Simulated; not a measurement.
## Single-point calculation of Cs$_{2}$RbTlF$_{6}$

Cs$_{2}$RbTlF$_{6}$ (I4mm, 10 atoms in the cell), computed with DFT PBE, scalar-relativistic, plane waves, PAW, no spin polarisation.

The structure derives from a Materials Project entry. It belongs to a series of runs on one base structure; here: mode 16 (103.2 1/cm) frozen in, largest displacement +0.263 A. Figures and captions count atoms from 1; the log counts them from 0 in places.

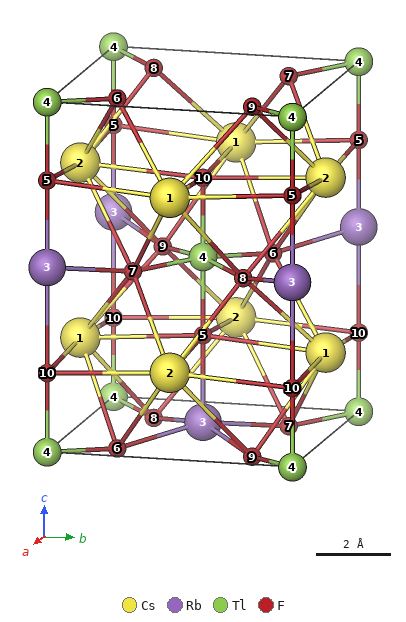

*The structure as given in the input (ball-and-stick view of the cell 2 times as large as that of the calculation, set on its symmetry axes, seen slightly off an axis; atoms are numbered from 1 in the order of the input). An atom can appear more than once, as a periodic image.*

## Input
```yaml
crystal:
  lattice:
    - [0.0, 4.8950217214, 4.8950217214]
    - [4.8950217214, 0.0, 4.8950217214]
    - [4.8950217214, 4.8950217214, 0.0]
  atoms:
    - { symbol: Cs, position: [0.2529896959, 0.2470103041, 0.2470103041] }
    - { symbol: Cs, position: [0.7529896959, 0.7470103041, 0.7470103041] }
    - { symbol: Rb, position: [0.4731870444, 0.5268129556, 0.5268129556] }
    - { symbol: Tl, position: [0.0011796383, -0.0011796383, -0.0011796383] }
    - { symbol: F, position: [0.2248509024, 0.7751490976, 0.7751490976] }
    - { symbol: F, position: [0.2413352026, 0.7586647974, 0.2083112542] }
    - { symbol: F, position: [0.7916887458, 0.2083112542, 0.7586647974] }
    - { symbol: F, position: [0.7916887458, 0.7586647974, 0.2083112542] }
    - { symbol: F, position: [0.2413352026, 0.2083112542, 0.7586647974] }
    - { symbol: F, position: [0.7752044456, 0.2247955544, 0.2247955544] }
basis:
  ecutwfc: 420
kpoints:
  mp_grid: { grid: [4, 4, 4] }
hamiltonian:
  xc: pbe
scf:
  occupations: { method: gaussian, width: 0.05 }
output:
  forces: true
  stress: true
  eigenvalues: true
```

Machine: 2 threads of Arm Neoverse V1, 16 GiB of memory available, shared host.

Launched with:
```bash
dft run input.yaml --threads 2 --pin off --max-ram 5120MiB --backend cpu --events-out ev --progress --plain --runs-dir out
```

## Output
```
Engine: dft, aarch64-unknown-linux-gnu
Pseudopotentials: kind: paw
Pseudopotential: Cs, paw, valence charge 9, recommended cutoff 420 eV (normal), Cs.paw
Pseudopotential: Rb, paw, valence charge 9, recommended cutoff 420 eV (normal), Rb.paw
Pseudopotential: Tl, paw, valence charge 13, recommended cutoff 420 eV (normal), Tl.paw
Pseudopotential: F, paw, valence charge 7, recommended cutoff 420 eV (normal), F.paw
Functional definition: PBE
  parameter kappa = 0.804
  parameter beta = 0.06672455060314922
  exchange = pbe_x(kappa = kappa, mu = beta*pi^2/3)
  correlation = pbe_c(beta = beta)
Crystal: 10 atoms, lattice volume = 234.582 Å³
Basis set: ecut = 420 eV, 4621 PW (Γ), exchange–correlation on 96×96×96 points (8 copies of the dense FFT grid, shifted against one another)
Bands: 51, of which v1, the nominal top of the filled ones, is band 41 counted from 1 (40 counted from 0)
Symmetry: 8 space group operations
Space group: I4mm (ITA 107), of the structure as read, at distance tolerance 6.2e-5 Å
k-points: 13 of 64 (time reversal used)
Non-local potential: Cs, projectors of the file, l = 0: 3, l = 1: 2, l = 2: 2, l = 3: 2
Non-local potential: Rb, projectors of the file, l = 0: 3, l = 1: 2, l = 2: 2
Non-local potential: Tl, projectors of the file, l = 0: 2, l = 1: 2, l = 2: 2, l = 3: 1
Non-local potential: F, projectors of the file, l = 0: 2, l = 1: 2, l = 2: 1
PAW form: soft (Blöchl's): semilocal exchange-correlation on the pseudo side does not see the compensation charge
PAW one-centre angular grid: Cs, 194 points (default); XC on 64 Gauss nodes
PAW one-centre angular grid: Rb, 110 points (default); XC on 64 Gauss nodes
PAW one-centre angular grid: Tl, 590 points (default); XC on 64 Gauss nodes
PAW one-centre angular grid: F, 110 points (default); XC on 64 Gauss nodes
Initial density: superposition of atomic densities (neutral atoms: chi_scale 0, normalization atom), corrected by the library's trained network
Initial wavefunctions: pseudopotential atomic-orbital guess
Functional: x = pbe(κ = 0.804, μ = 0.2195149727645171), c = pbe(β = 0.06672455060314922)
SCF iter   1: F=—  HF=-30910.765756 eV  |F-HF|=—  |Δ(HF+E_count)|=         —  Δρ=7.38e-4  dr2=7.55e-4  ethr=1.77e-3  ⟨swp⟩=7.8  Hψ=3143  notcnv=0  defer=14
preconditioner: auto → Resta (q_TF=auto, 2.290 Å⁻¹)  ε∞=3.1  [insulator: Δε(μ)=3.689 eV  Ē_g=15.084 eV  σ=0.050 eV  W_gap=1.00  n_scr=58 (ndim 8)  ℏωp=22.0 eV  f_vac=0.115  D(μ)=0.00/eV (n_scr^D=0)  ε∞_Penn≈3.1]
SCF iter   2: F=—  HF=-30910.766643 eV  |F-HF|=—  |Δ(HF+E_count)|=   8.87e-4  Δρ=3.52e-4  dr2=1.66e-4  ethr=9.21e-7  ⟨swp⟩=2.3  Hψ=1311  notcnv=0  defer=34
SCF iter   3: F=—  HF=-30910.766891 eV  |F-HF|=—  |Δ(HF+E_count)|=   2.47e-4  Δρ=1.97e-4  dr2=6.96e-5  ethr=2.03e-7  ⟨swp⟩=2.0  Hψ=1126  notcnv=0  defer=18
automatic band count: iteration 3 solves 49 bands in place of 51: the levels show a gap, and the empty bands left out lie too high to hold charge; the band table lists the bands solved (type scf.n_extra_bands for more)
SCF iter   4: F=—  HF=-30910.766798 eV  |F-HF|=—  |Δ(HF+E_count)|=   9.25e-5  Δρ=4.21e-5  dr2=5.16e-6  ethr=8.49e-8  ⟨swp⟩=2.0  Hψ=1126  notcnv=0  defer=18
SCF iter   5: F=—  HF=-30910.766803 eV  |F-HF|=—  |Δ(HF+E_count)|=   4.71e-6  Δρ=1.89e-5  dr2=8.76e-7  ethr=6.29e-9  ⟨swp⟩=2.0  Hψ=1071  notcnv=0  defer=18
SCF iter   6: F=—  HF=-30910.766804 eV  |F-HF|=—  |Δ(HF+E_count)|=   1.00e-6  Δρ=2.11e-5  dr2=7.25e-7  ethr=1.07e-9  ⟨swp⟩=2.0  Hψ=1129  notcnv=0  defer=18
SCF iter   7: F=-30910.766804 eV  HF=-30910.766804 eV  |F-HF|=1.83e-8  |Δ(HF+E_count)|=   7.04e-8  Δρ=2.94e-6  dr2=2.06e-8  ethr=1.22e-10  ⟨swp⟩=8.5  Hψ=3295  notcnv=0
SCF 1 converged in 7 iterations: F = -30910.766804 eV  dr2 = 2.06e-8
  greatest PAW one-centre occupation: 0.980 electrons in one spin orbital (limit 2), on the Tl atom at site 3 (counted from 0), in its partial waves of l = 2
```

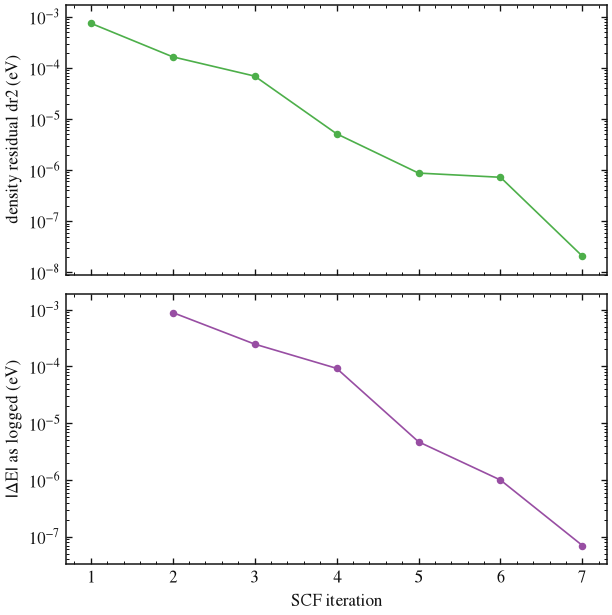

*Convergence of the self-consistent field: density residual dr2 and size of the energy change against the SCF iteration.*

The residual falls at every step.

```
SCF converged after 7 iterations
Free energy (F): -30910.766804 eV
Harris-Foulkes:  -30910.766804 eV  (|F-HF|=1.83e-8)
Internal energy: -30910.766804 eV  (E = F + TS)
E sigma→0 (E₀):  -30910.766804 eV
Fermi energy:    3.476071 eV
--- Per-component energies (eV) ---
  E_band       = -437.475773
  E_kinetic    = 2057.331562
  E_local      = -6723.960901  (includes V_loc(G=0)·N_el)
  E_nonlocal   = 993.927323
  E_hartree    = 2571.910820
  E_xc         = -1185.733534
  E_vxc        = -1142.258774  (∫ρ·V_xc dr)
  E_paw        = -24130.745306  (= ΣΔE_a)
  E_vpaw       = -766.349093  (= ΣTr[D̂ρ^β])
  E_aug_tail   = 0.012293  (compensation charges beyond the density's cutoff)
  E_ewald      = -4493.509061
  E_smearing   = -0.000000  (= −TS)
  E_closure    = 0.000000  (closes the sum)
  Σ components = -30910.766804   (vs F -30910.766804, Δ=0.00e0)
--- Forces (eV/Å), atoms counted from 1 ---
  atom   1  Cs     0.15123912     0.00000000    -0.00000000
  atom   2  Cs     0.15123912    -0.00000000     0.00000000
  atom   3  Rb    -1.08343763    -0.00000000     0.00000000
  atom   4  Tl     0.08957584    -0.00000000     0.00000000
  atom   5  F      0.35345759    -0.00000000    -0.00000000
  atom   6  F      0.12951422     0.01230515     0.00000000
  atom   7  F      0.12951422    -0.01230515     0.00000000
  atom   8  F      0.12951422     0.00000000    -0.01230515
  atom   9  F      0.12951422     0.00000000     0.01230515
  atom  10  F     -0.18007952     0.00000000     0.00000000
  max |Σ_I F_I| component: 5.14e-5 eV/Å
--- Stress (GPa, compression-positive) ---
        0.736489       0.000000       0.000000
        0.000000      -0.188601      -0.000000
        0.000000      -0.000000      -0.188601
  P = ⅓ Tr σ = 0.1198 GPa (1.198 kbar)
--- Band table (eV; the first three rows and the last of 13) ---
  k-point 0: bands = ["-20.9711", "-18.0813", "-17.9332", "-17.8347", "-17.8164", "-17.8164", "-17.8124", "-16.6861", "-16.6778", "-6.4034", "-6.3578", "-6.3069", "-6.3069", "-6.2993", "-5.1996", "-5.1996", "-5.1829", "-3.6524", "-3.6483", "-3.6483", "-3.4741", "-3.4715", "-3.4715", "-2.5308", "-0.0236", "-0.0236", "-0.0065", "0.7432", "0.7432", "0.8532", "0.9293", "0.9475", "0.9475", "0.9973", "1.0371", "1.0371", "1.2238", "1.2238", "1.2517", "1.3897", "1.4136", "5.3225", "8.9258", "9.1947", "9.2424", "9.4786", "9.4786", "9.5663", "10.8433"]
  k-point 1: bands = ["-20.9703", "-18.0953", "-17.9228", "-17.8410", "-17.8179", "-17.8101", "-17.8032", "-16.6892", "-16.6826", "-6.4296", "-6.3880", "-6.3032", "-6.3018", "-6.2960", "-5.2319", "-5.1495", "-5.1276", "-3.6177", "-3.6147", "-3.5899", "-3.4888", "-3.4856", "-3.4646", "-2.3991", "-0.1930", "-0.1364", "-0.1166", "0.6770", "0.7373", "0.8184", "0.8797", "0.9100", "0.9148", "0.9673", "0.9888", "0.9983", "1.1917", "1.1922", "1.2219", "1.5071", "1.5314", "5.6206", "8.8598", "9.4597", "9.5208", "9.7828", "9.8020", "9.9497", "10.8017"]
  k-point 2: bands = ["-20.9695", "-18.1071", "-17.9157", "-17.8455", "-17.8147", "-17.8058", "-17.7977", "-16.6908", "-16.6890", "-6.4541", "-6.4156", "-6.3003", "-6.2979", "-6.2918", "-5.2584", "-5.1008", "-5.0782", "-3.5630", "-3.5615", "-3.5281", "-3.5195", "-3.5007", "-3.4820", "-2.2464", "-0.3795", "-0.2379", "-0.2289", "0.6130", "0.7277", "0.7381", "0.8034", "0.8767", "0.8836", "0.9700", "0.9710", "1.0016", "1.1564", "1.1681", "1.1914", "1.6036", "1.6287", "5.9096", "8.9846", "9.9092", "9.9869", "10.2339", "10.2577", "10.2962", "10.5028"]
  k-point 12: bands = ["-20.9693", "-18.0995", "-17.9067", "-17.8238", "-17.8238", "-17.8193", "-17.8119", "-16.6924", "-16.6924", "-6.4434", "-6.3603", "-6.2976", "-6.2976", "-6.2922", "-5.1810", "-5.1810", "-5.1449", "-3.6150", "-3.5796", "-3.5178", "-3.5178", "-3.4415", "-3.4019", "-2.3823", "-0.3251", "-0.1005", "-0.1005", "0.5922", "0.5922", "0.8501", "0.8655", "0.8655", "0.8923", "0.9494", "0.9561", "0.9561", "1.0872", "1.1870", "1.1870", "1.3447", "1.5562", "5.8715", "9.4273", "9.4273", "9.9083", "10.2756", "10.2756", "10.7148", "10.7921"]
```

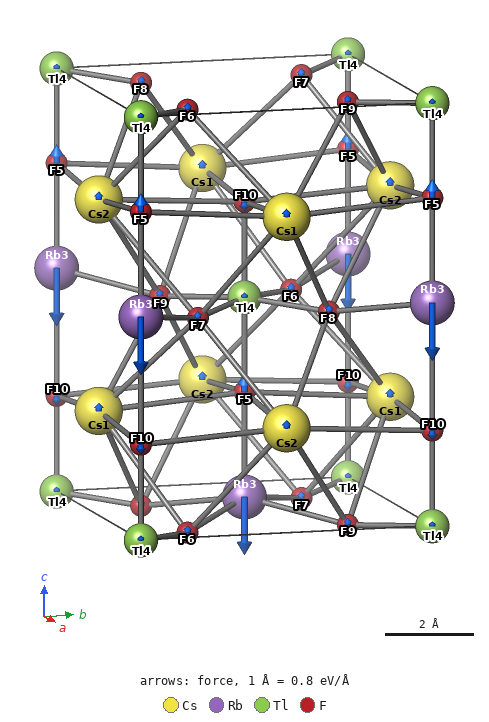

*Forces on the atoms as blue arrows (ball-and-stick view of the cell 2 times as large as that of the calculation, set on its symmetry axes, seen slightly off an axis; atoms are numbered from 1 in the order of the input).*

The largest act on Rb3 (1.08 eV/Å); F5 (0.35 eV/Å). The geometry is not a stationary point of this energy.

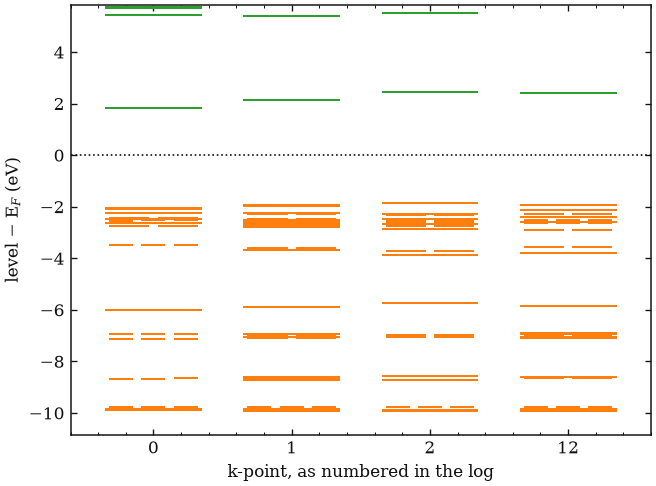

*Kohn–Sham levels near the Fermi level (dotted) at the few k-points that the log prints; levels within 0.02 eV of each other stand side by side.*

Among these points the highest filled and lowest empty levels are 3.69 eV apart, which is the gap on the mesh.

## Results in brief

```csv
quantity,value
outcome,converged
space group (tolerance 0.01 Å),I4mm (107)
electrons treated,82
free energy,−30910.7668 eV
Fermi energy,3.476 eV
gap on the k-point mesh,3.69 eV
pressure,0.12 GPa
largest force (length of the vector),1.083 eV/Å
wall time,7.2 s (CPU time 14 s)
peak memory,0.52 GiB
```

## Remarks

Spin–orbit coupling is left out, which matters for Tl.
